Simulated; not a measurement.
# Which axis? Three views of LaBr₃

LaBr₃ (space group P6₃/m, No. 176), a = 7.794 Å and c = 4.417 Å. Cell and atoms were relaxed with LDA.

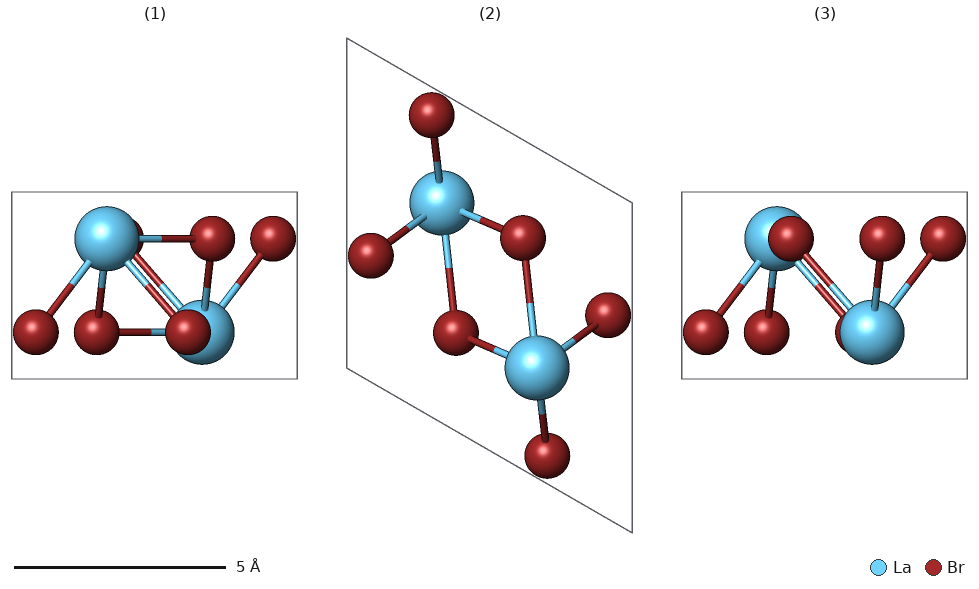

**Which panel looks down c?** Panel (2). Down c the outline of a hexagonal cell is a rhombus with angles of 60° and 120°, 7.79 Å on a side. The other two show rectangles of 6.75 by 4.42 Å, since a and b make an angle of 120° and so one of them is seen foreshortened.

The structure is taken as given: this run doesn't tell whether it is the form that the compound takes at room conditions.

The run (cell relaxation, LDA, LaBr3, 8 atoms, k-mesh 4×4×6, cutoff 420 eV) took 66 s on 1 thread of Intel Xeon Platinum 8259CL at 2.50GHz (Skylake/Cascade Lake), shared host.
